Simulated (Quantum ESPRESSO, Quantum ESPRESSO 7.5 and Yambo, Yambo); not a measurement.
## Excitons of CuI (Marshite) on ever denser meshes

Aim: the absorption spectrum of CuI (Marshite) with electron-hole interaction, and what each part of the kernel does.

Main program and level: Quantum ESPRESSO 7.5 and Yambo 5.3.0; PBE and many-body steps on it, plane waves.

The database entry behind the starting cell differs from later determinations by our own check (about 0.15 % long (mineral sample)), so it need not match the best structure at ambient conditions.

In doubt: a PseudoDojo file used here is known to give poor structures and forces, which bears on pressures, cells, forces and phonons.

### 1. The structure

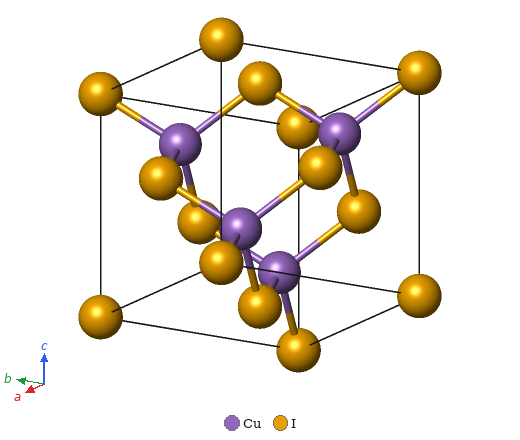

The starting structure, seen from a free direction (copper purple, iodine orange). This picture shows the conventional cell, with its axes. Bonds to atoms that aren't drawn are left out. Some periodic images of atoms are drawn too.

The cell and positions come from the Crystallography Open Database and are kept as given unless a step says otherwise. Spin-orbit coupling is left out unless a step names it.

### 2. Empty states on the mesh, 4×4×4 mesh, 104 bands

This step: Quantum ESPRESSO 7.5; DFT, PBE, plane waves, norm-conserving pseudopotentials.

The sums over transitions need many empty states on a uniform mesh; this step solves for them.

The input, pw.in:

```
&control
  calculation = 'nscf'
  prefix = 'x'
  outdir = 'o'
  pseudo_dir = 'pseudo'
/
&system
  ibrav = 0
  nat = 2
  ntyp = 2
  ecutwfc = 84.0
  nbnd = 104
  force_symmorphic = .true.
/
&electrons
  conv_thr = 1e-9
  electron_maxstep = 80
  diago_full_acc = .true.
  diago_thr_init = 5e-6
/
ATOMIC_SPECIES
  Cu 63.546 Cu.upf
  I 126.9 I.upf
CELL_PARAMETERS angstrom
  0.0000000000 3.0315000000 3.0315000000
  3.0315000000 -0.0000000000 3.0315000000
  3.0315000000 3.0315000000 0.0000000000
ATOMIC_POSITIONS crystal
  Cu 0.2500000000 0.2500000000 0.2500000000
  I 0.0000000000 0.0000000000 0.0000000000
K_POINTS automatic
  4 4 4 0 0 0
```

Command:

```bash
$ OMP_NUM_THREADS=1 mpirun -n 8 pw.x -nk 4 -in pw.in > pw.out
```

The program printed:

```text
Program PWSCF v.7.5 starts

     This program is part of the open-source Quantum ESPRESSO suite
     for quantum simulation of materials; please cite
         "P. Giannozzi et al., J. Phys.:Condens. Matter 21 395502 (2009);
         "P. Giannozzi et al., J. Phys.:Condens. Matter 29 465901 (2017);
         "P. Giannozzi et al., J. Chem. Phys. 152 154105 (2020);
     in publications or presentations arising from this work. More details at

     Atomic positions and unit cell read from directory:
     o/x.save/

     Message from routine setup:
[...]
-167.0560-113.9828-113.9828-113.9828-102.3482 -59.7749 -59.7748 -59.7748
[...]
64.8545  65.6623  65.6623  65.8233  66.2807  66.2807  67.4687  69.1827
    69.1827  71.7981  71.7981  71.9626  74.0023  74.0023  75.0672  75.2044

          k = 0.3536 0.0000 0.0000 (  4865 PWs)   bands (ev):

     [... further k-points ...]

     highest occupied, lowest unoccupied level (ev):     9.1591   10.2556

     XML data file, pseudopotentials, collected wavefunctions

=------------------------------------------------------------------------------=
   JOB DONE.
=------------------------------------------------------------------------------=
```

The job ended after 5.4 s (8 MPI ranks of Arm Neoverse V2, shared host; peak memory 0.55 GiB; 43 s of CPU time).

Numbers from this step:

| Property | Result |
| --- | --- |
| gap | 1.096 eV |
| k of the valence top | 0, 0, 0 |
| k of the conduction bottom | 0, 0, 0 |
| least direct gap | 1.096 eV |
| k points computed | 8 |
| lowest point of the top converged band, above the valence top | 64.6673 eV |

On this mesh the gap is 1.096 eV.

The density comes from a self-consistent run that is not shown.

### 3. Conversion and set-up

This step: Yambo 5.3.0; conversion and set-up on PBE, plane waves, norm-conserving pseudopotentials.

The states are converted to the many-body program's format and the q mesh is built.

Command:

```bash
$ (cd o/x.save; p2y > p2y.log; mv SAVE ../..); yambo > setup.log
```

The program printed:

```text
 Yambo, version 5.3.0

 [02] CORE Variables Setup
 =========================

  [02.01] Unit cells
  ==================

  Cell kind             :  FCC
  Atoms in the cell     :  Cu  I
  number of Cu atoms    :  1
  number of I  atoms    :  1

  List of atomic masses
  Mass of Cu    :  63.54600
  Mass of I     :  126.9000

  List of atomic coordinates    : [cc]
  Cu1       :  2.864352  2.864352  2.864352  order 1
  I1       :  0.000000  0.000000  0.000000  order 2

  Alat factors          :  5.728705  5.728705  5.728705 [a.u.]
  Direct lattice volume :  376.0099 [a.u.]
[...]
==========================================

 IBZ Q-points                                      :   8
 BZ  Q-points                                      :   64

 K/Q-points units:
 rlu = crystal or reduced units; cc = cartesian coordinates; iku = interal k-units

 Q [1]          [rlu]:  0.000000  0.000000  0.000000
 Q [2]          [rlu]:  0.42768E-17  0.42768E-17  0.25000
 Q [3]          [rlu]: -0.85536E-17 -0.85536E-17 -0.50000
[...]
Q [7]          [rlu]:  0.72444E-17 -0.50000     -0.50000
 Q [8]          [rlu]:  0.250000 -0.500000 -0.250000

  [03.01] X indexes
  =================

   [03.01.01] Sigma indexes
   ========================

 [06] Game Over & Game summary
```

### 4. Screening and self-energy, 4×4×4 mesh, 104 bands, screening to 129.3 eV

G0W0 replaces the xc potential by the self-energy, built once from these orbitals. Only a window of levels is corrected, while the sums run over the empty bands that the input names.

This step: G0W0 on PBE, plane waves, norm-conserving pseudopotentials.

The input, gw1.in:

```
HF_and_locXC
gw0
dyson
ppa
em1d
rim_cut
RandQpts= 1000000
RandGvec= 1 RL
EXXRLvcs= 84 Ry
VXCRLvcs= 336 Ry
Chimod= "HARTREE"
% BndsRnXp
 1 | 104 |
%
NGsBlkXp= 9.5 Ry
% LongDrXp
 1 | 1 | 1 |
%
% GbndRnge
 1 | 104 |
%
DysSolver= "n"
ExtendOut
PPAPntXp= 27.21138 eV
% QPkrange
 1 | 1 | 21 | 24 |
%
```

Command:

```bash
$ OMP_NUM_THREADS=1 mpirun -n 8 yambo -F gw1.in -J gw1 -C gw1 > gw1.log
```

The program printed:

```text
 Yambo, version 5.3.0

 [02] CORE Variables Setup
 =========================

  [... cell, symmetries and grids as in the set-up ...]

  [02.05] Energies & Occupations
  ==============================

  [X] === General ===
  [X] Electronic Temperature                        :  0.000000  0.000000 [eV K]
  [X] Bosonic    Temperature                        :  0.000000  0.000000 [eV K]
  [X] Finite Temperature mode                       : no
  [X] El. density                                   :  0.78968E+24 [cm-3]
[...]
Sx RL components                                 :   4957

   QP @ state[ 1 ] K range                          :  1  1
   QP @ state[ 1 ] b range                          :  21  24
   GF energies kind                                 : Perdew, Burke & Ernzerhof(X)+Perdew, Burke & Ernzerhof(C)
   GF WF`s kind                                     : Perdew, Burke & Ernzerhof(X)+Perdew, Burke & Ernzerhof(C)
   Xs energies kind                                 : Perdew, Burke & Ernzerhof(X)+Perdew, Burke & Ernzerhof(C)
   Xs WF`s kind                                     : Perdew, Burke & Ernzerhof(X)+Perdew, Burke & Ernzerhof(C)

 [11] Game Over & Game summary
```

Numbers from this step:

```yaml
g0w0_gap_on_the_points_computed: 1.646 eV
starting_gap_on_the_mesh: 1.096 eV
k_of_the_valence_top: 0, 0, 0
k_of_the_conduction_bottom: 0, 0, 0
least_direct_g0w0_gap_on_the_computed_points: 1.646 eV
```

The gap on the mesh goes from 1.10 eV to 1.65 eV, a correction of +0.55 eV.

The gap opens by 0.550 eV; the next steps shift the empty bands rigidly by 0.550 eV.

### 5. Empty states on the mesh, 4×4×4 mesh, 35 bands

This step: Quantum ESPRESSO 7.5; DFT, PBE, plane waves, norm-conserving pseudopotentials.

pw.in, as its differences from that of step 2:

```diff
@@ -11,3 +11,3 @@
   ecutwfc = 84.0
-  nbnd = 104
+  nbnd = 35
   force_symmorphic = .true.
```

Command:

```bash
$ OMP_NUM_THREADS=1 mpirun -n 8 pw.x -nk 4 -in pw.in > pw.out
```

The program printed:

```text
[banner, memory and clock lines left out]
Program PWSCF v.7.5 starts

     Atomic positions and unit cell read from directory:
     o/x.save/

     Message from routine setup:
     using ibrav=0 with symmetry is DISCOURAGED, use correct ibrav instead

     bravais-lattice index     =            0
     lattice parameter (alat)  =       8.1016  a.u.
     unit-cell volume          =     376.0099 (a.u.)^3
     number of atoms/cell      =            2
     number of atomic types    =            2
     number of electrons       =        44.00
[...]
-167.0560-113.9828-113.9828-113.9828-102.3482 -59.7748 -59.7748 -59.7748
[...]
25.7431  25.7431  26.2193

          k =-0.3536-0.3536 0.3536 (  4910 PWs)   bands (ev):

  -167.0560-113.9828-113.9828-113.9828-102.3482 -59.7749 -59.7748 -59.7748
[...]
5.5201   7.3476   7.3476   7.3927   8.4519   8.4519  11.2833  14.5729
    14.5729  16.5313  18.2308  20.1427  20.1427  21.3819  21.3819  21.6105
    26.1143  27.3907  27.3907

          k = 0.3536 0.0000 0.0000 (  4865 PWs)   bands (ev):

     [... further k-points ...]

     highest occupied, lowest unoccupied level (ev):     9.1591   10.2556

     XML data file, pseudopotentials, collected wavefunctions
```

Run time: 1.7 s. Hardware: 8 MPI ranks; peak memory 0.05 GiB; 13 s of CPU time.

Numbers from this step:

```yaml
gap: 1.096 eV
k_of_the_valence_top: 0, 0, 0
k_of_the_conduction_bottom: 0, 0, 0
least_direct_gap: 1.096 eV
k_points_computed: 8
lowest_point_of_the_top_converged_band_above_the_valence_top: 16.94 eV
```

On this mesh the gap is 1.096 eV.

### 6. Conversion and set-up

This step: Yambo 5.3.0; conversion and set-up on PBE, plane waves, norm-conserving pseudopotentials.

Command:

```bash
$ (cd o/x.save; p2y > p2y.log; mv SAVE ../..); yambo > setup.log
```

The program printed:

```text
 Yambo, version 5.3.0

 [02] CORE Variables Setup
 =========================

  [02.01] Unit cells
  ==================

  Cell kind             :  FCC
  Atoms in the cell     :  Cu  I
  number of Cu atoms    :  1
  number of I  atoms    :  1

  List of atomic masses
  Mass of Cu    :  63.54600
  Mass of I     :  126.9000

  List of atomic coordinates    : [cc]
  Cu1       :  2.864352  2.864352  2.864352  order 1
  I1       :  0.000000  0.000000  0.000000  order 2

  Alat factors          :  5.728705  5.728705  5.728705 [a.u.]
  Direct lattice volume :  376.0099 [a.u.]
[...]
==========================================

 IBZ Q-points                                      :   8
 BZ  Q-points                                      :   64

 K/Q-points units:
 rlu = crystal or reduced units; cc = cartesian coordinates; iku = interal k-units

 Q [1]          [rlu]:  0.000000  0.000000  0.000000
 Q [2]          [rlu]:  0.42768E-17  0.42768E-17  0.25000
 Q [3]          [rlu]: -0.85536E-17 -0.85536E-17 -0.50000
[...]
Q [7]          [rlu]:  0.72444E-17 -0.50000     -0.50000
 Q [8]          [rlu]:  0.250000 -0.500000 -0.250000

  [03.01] X indexes
  =================

   [03.01.01] Sigma indexes
   ========================

 [06] Game Over & Game summary
```

(Part 1 of 4 ends here.)

[Paths, hosts, dates, memory and timing lines, banners, echoed tables and standing remarks are left out of the program output.]

[Logs are printed without paths, hosts, clocks, repeated set-up lines and the standing remarks that a program may print on its own settings, such as how far it seeks lower states.]

[Runs of the session that timed out or met a known fault of the program may be left out.]

[Hosts, paths, dates, database ids (printed as entryN), source tags and the programs' standing remarks are cut or masked in the printed files.]
